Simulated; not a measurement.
# Mg_i (4-fold void) (+2) in a 54-atom cell of MgS (F-43m), part 2 of 2

One charge state (+2) of a self-interstitial in MgS (F-43m), run in a cell of 54 host atoms with 1 Mg put in.

Plane-wave PAW DFT, r2SCAN; relaxation and single points of a defect supercell at fixed charge in a uniform background.

So far: Starting point; Relaxing the atoms, r2SCAN.

### 3. Single point

Level of this step: plane-wave PAW DFT, r2SCAN; single point of a charged defect supercell on the structure relaxed with r2SCAN; PAW set soft_1.

Defect states can disperse in a cell of this size, so the energy is taken again at a 2×2×2 shifted mesh, on the relaxed structure. This run also reports how far each state near the gap is spread.

The sampling is now a 2×2×2 shifted mesh.

Contents of qp2.point/input.yaml:

```yaml
crystal:
  checkpoint: "../qp2.relax.run"
  host: checkpoint
total_charge: 2
basis:
  ecutwfc: 500
  xc_grid: 2
hamiltonian:
  xc: r2scan
  pseudopotentials: { kind: paw, paw: { folder: soft_1 } }
kpoints:
  mp_grid: { grid: [2, 2, 2], shift: [0.5, 0.5, 0.5] }
scf:
  occupations: { method: fermi_dirac, width: 0.01 }
  max_iter: 100
output:
  forces: true
  eigenvalues: true
  charged_corrections:
    epsilon: 4.14
    static_epsilon: 6.73
    defect_position: [0.25, 0.25, 0.916667]
  eigenstates: { localisation: true }
  populations: true
  band_densities: [{ bands: [v1, v1] }, { bands: [c1, c1] }]
  write_density: true
  write_potential: true
  volumetric_format: npy
checkpoint:
  read: "../qp2.relax.run"
  write: "../qp2.point.run"
  compress: false
  write_wavefunctions: false
  write_every: 100000
```

The run is started by

```
$ dft run input.yaml --threads 4 --pin off --max-ram 15073MiB --backend cpu --events-out ev --progress --plain --runs-dir out
```

Numbers of over 12 decimals in the logs are rounded to 6 here.

Log:

```text
[...]
crystal.checkpoint: the structure is that of <dir>, a `relax` run, at its step 5: its result, under r2scan at a charge of 2 e; 55 atoms read, 0 with a starting moment; crystal.structure_sha256 for this input is
[...]
Crystal: 55 atoms, lattice volume = 1226.153 Å³
Basis set: ecut = 500 eV, 30923 PW (Γ), exchange–correlation on 180×180×180 points (8 copies of the dense FFT grid, shifted against one another)
Bands: 275, of which v1, the nominal top of the filled ones, is band 220 counted from 1 (219 counted from 0)
Symmetry: 1 space group operations
[...]
k-points: 4 of 8 (time reversal used)
[...]
SCF iter   6: F=-78494.907251 eV  HF=-78494.907251 eV  |F-HF|=5.98e-9  |Δ(HF+E_count)|=   5.94e-8  Δρ=1.18e-6  dr2=1.36e-8  dr2_τ=6.69e-10  ethr=2.27e-11  ⟨swp⟩=23.8  Hψ=10370  notcnv=0
SCF 1 converged in 6 iterations: F = -78494.907251 eV  dr2 = 1.36e-8
[...]
SCF converged after 6 iterations
Free energy (F): -78494.907251 eV
[...]
Internal energy: -78494.907251 eV  (E = F + TS)
E sigma→0 (E₀):  -78494.907251 eV
Fermi energy:    5.128159 eV
[...]
--- Forces (eV/Å), atoms counted from 1 ---
  atom   1  Mg     0.00999172     0.01140777     0.00788785
  atom   2  S     -0.00670726    -0.00435595    -0.03520077
  [... 4 atoms left out ...]
  atom   7  Mg     0.01312116     0.00132279     0.00108850
  atom   8  S      0.02136199     0.00205944     0.00257549
  [... 3 atoms left out ...]
  atom  12  S     -0.00668413    -0.03697154    -0.00474122
  [... 6 atoms left out ...]
  atom  19  Mg    -0.00089932     0.01707393     0.00033971
  atom  20  S      0.00129632     0.01773775     0.00132285
  [... 3 atoms left out ...]
  atom  24  S     -0.03266053    -0.00499128    -0.00568174
  [... 4 atoms left out ...]
  atom  29  Mg    -0.00156757     0.00168611     0.01455775
  atom  30  S      0.00181652     0.00122933     0.02091500
  [... 24 atoms left out ...]
  atom  55  Mg    -0.00060016     0.00311230     0.00188024
  max |Σ_I F_I| component: 1.05e-2 eV/Å
--- Charged-cell corrections in eV (Makov–Payne, q = +2.000 e, ε = 4.140 of the electrons, 6.730 with the ions) ---
[...]
E_corr1          = +1.877181  (monopole, q²α_M/2εL)
  F Makov-Payne    = n/a  (the rows are of the electrons' constant alone; dft place-levels tells what screens the charge)
[...]
--- Band table (eV) ---
[...]
[... further k-points left out ...]
--- Löwdin populations: 55 sites ---
  site symbol       q [e]
     0     Mg      8.5605
     1      S      7.2882
  [... 4 atoms left out ...]
     6     Mg      8.5591
     7      S      7.2881
  [... 3 atoms left out ...]
    11      S      7.2883
  [... 6 atoms left out ...]
    18     Mg      8.5593
    19      S      7.2881
  [... 3 atoms left out ...]
    23      S      7.2882
  [... 4 atoms left out ...]
    28     Mg      8.5592
    29      S      7.2882
  [... 24 atoms left out ...]
    54     Mg      8.5672
  spilling = 0.007265 (of n_electrons = 440.000000)
--- Band densities, each state counted as filled ---
  window                                       electrons  max residual (eV)  cut levels
  bands: [v1, v1]                               2.000000             2.8e-9           1
  bands: [c1, c1]                               2.000000             3.3e-4           0
```

Run time: 2.8 min. Hardware: 4 threads of Arm Neoverse V1, shared host; peak memory 7.4 GiB.

Under r2SCAN at a 2×2×2 shifted mesh the largest force component on this structure is 0.04 eV/Å.

From eigenstates.tsv, first k-point; energies on the run's zero. The participation number counts the atoms that a state is spread over, of 55; bands count from 0.

| spin | band | energy (eV) | occupation | participation | largest share on | share |
| --- | --- | --- | --- | --- | --- | --- |
| both | 214 | 2.783 | 2.00 | 24.5 | S48 | 0.06 |
| both | 215 | 2.793 | 2.00 | 13.5 | S52 | 0.20 |
| both | 216 | 2.842 | 2.00 | 22.8 | S34 | 0.12 |
| both | 217 | 2.842 | 2.00 | 22.8 | S46 | 0.10 |
| both | 218 | 3.016 | 2.00 | 20.3 | S52 | 0.12 |
| both | 219 | 3.016 | 2.00 | 20.2 | S52 | 0.12 |
| both | 220 | 7.233 | 0.00 | 38.8 | Mg55 | 0.09 |
| both | 221 | 7.611 | 0.00 | 29.1 | Mg55 | 0.11 |
| both | 222 | 7.822 | 0.00 | 47.7 | Mg19 | 0.04 |
| both | 223 | 7.822 | 0.00 | 47.7 | Mg29 | 0.04 |
| both | 224 | 8.156 | 0.00 | 41.5 | Mg55 | 0.06 |

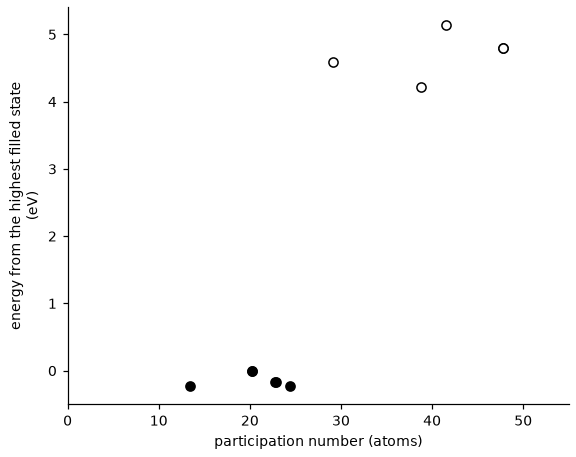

States next to the filling edge at the first k-point: energy against spread. Filled marks are occupied, open marks empty.

Under r2SCAN at the first k-point of a 2×2×2 shifted mesh, the highest filled state is spread over 20 of 55 atoms, and the lowest empty one, 4.22 eV above it, is spread over 39 of 55 atoms.

Valence electrons by atom (Löwdin), nearest atoms first, with the excess over far atoms of the same element, which can also hold differences between inequivalent host sites (the log counts sites from 0):

| atom | distance from the centre (Å) | electrons | excess |
| --- | --- | --- | --- |
| Mg55 | 0.01 | 8.567 | 0.009 |
| S2 | 2.67 | 7.288 | -0.016 |
| S20 | 2.67 | 7.288 | -0.016 |
| S8 | 2.67 | 7.288 | -0.016 |
| S24 | 2.67 | 7.288 | -0.016 |
| S12 | 2.68 | 7.288 | -0.016 |
| S30 | 2.68 | 7.288 | -0.016 |
| Mg19 | 2.76 | 8.559 | 0.001 |

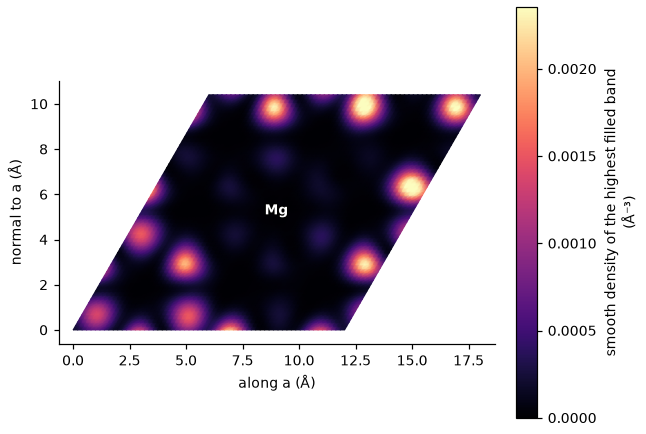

Smooth density of the highest filled band in the ac plane at fractional y = 0.250, through the centre, with atoms of Mg within 0.45 Å of it.

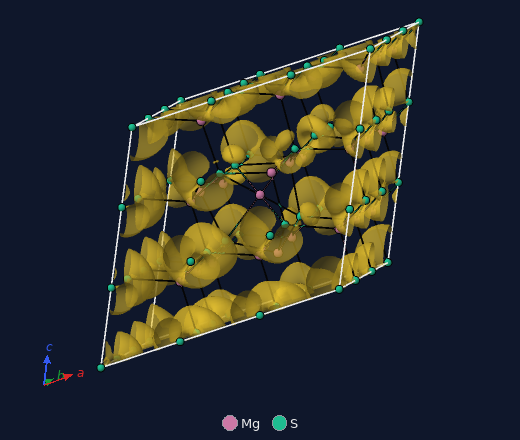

Surface of smooth density of the highest filled band = 0.0037 Å⁻³, which holds about 70 % of the integral of its size. Bonds to atoms that aren't drawn are left out.

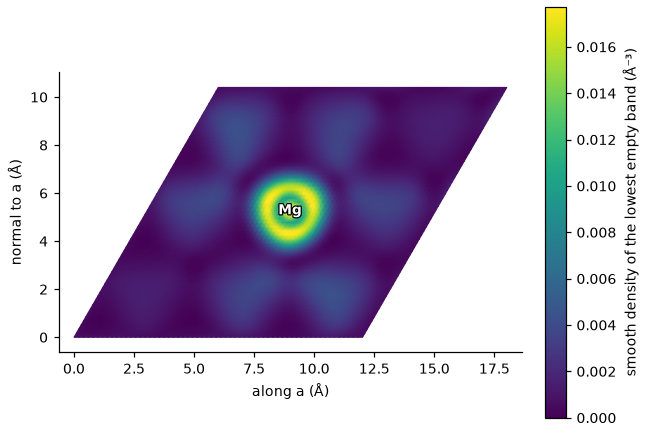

Smooth density of the lowest empty band in the ac plane at fractional y = 0.250, through the centre, with atoms of Mg within 0.45 Å of it.

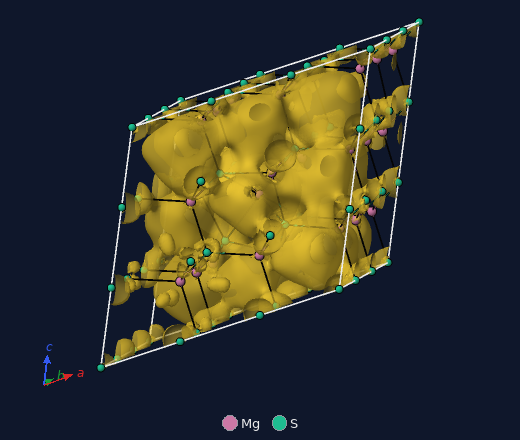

Surface of smooth density of the lowest empty band = 0.0016 Å⁻³, which holds about 70 % of the integral of its size. Bonds to atoms that aren't drawn are left out.

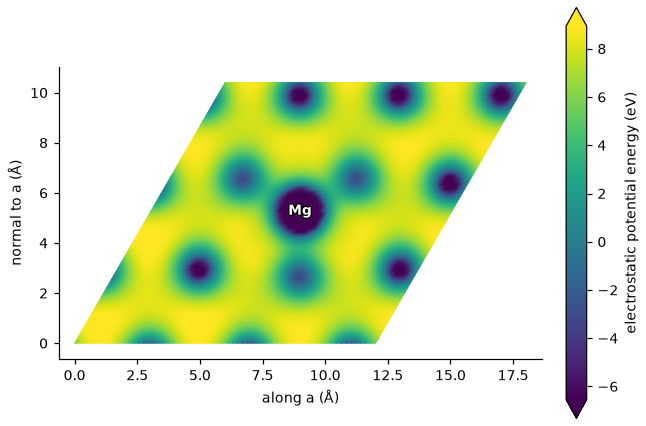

Electrostatic potential energy in the ac plane at fractional y = 0.250, through the centre, with atoms of Mg within 0.45 Å of it. With pseudopotentials it is smooth inside the atoms' cores, unlike the true potential.

From the caveats of place-levels on the r2SCAN run of this state at a 2×2×2 shifted mesh, each cut to its opening words:

- charge +2: it parts from the run at its places by a charge that spreads by about 3.3 Å along one vector (1.7 Å or more is wide), by its potential at epsilon 4.14, taken [...]

### 4. Summary of results

```json
{"charge": "+2", "total moment": "none, the run has no spin polarisation", "energy gained in the first finished relaxation of this state as set up": "3.60 eV, from the start as set up", "largest displacement from the places given at the start": "0.32 Å", "neighbours of Mg55": "S 2.67, S 2.67, S 2.67, S 2.68, S 2.68, S 2.68 Å", "highest filled state at the first k-point": "spread over 20 of 55 atoms", "lowest empty state at the first k-point": "4.22 eV above it, spread over 39 of 55 atoms"}
```

In words: At charge +2 the cell relaxes by 3.60 eV from its start (a figure that depends in part on that start) in its first finished relaxation; after the last one (r2SCAN) atoms stand up to 0.32 Å from the places given at the start; at the first k-point the highest filled state is spread over 20 of 55 atoms and the lowest empty one lies 4.22 eV above it. place-levels (r2SCAN) holds charge +2 at 0 μB, and puts (+2/+1) at 3.42 eV above the valence top, with a gap of 4.14 eV. The energy fell by 3.601 eV from the randomly displaced start; against the sites as typed, Mg25 ends farthest off, by 0.32 Å, once the mean shift is taken out. Against a neutral run at the same places, place-levels reads the difference in charge as wide (3.26 Å where it is widest against the cell, wide from 1.70 Å); the carrier so read can be that of either run. Keep in mind: r2SCAN makes the gap too small and tends to spread out bound carriers.

[Logs are printed without paths, hosts, clocks, repeated set-up lines and the standing remarks that a program may print on its own settings, such as how far it seeks lower states.]

[Hosts, paths, dates, database ids (printed as entryN), source tags and the programs' standing remarks are cut or masked in the printed files.]

[A defect's name tells the site on which it was built; relaxed atoms can leave that site.]

[For some hosts the program warned that the k-mesh of the response run may be too coarse for force constants and the static dielectric constant; such warnings are not shown here.]
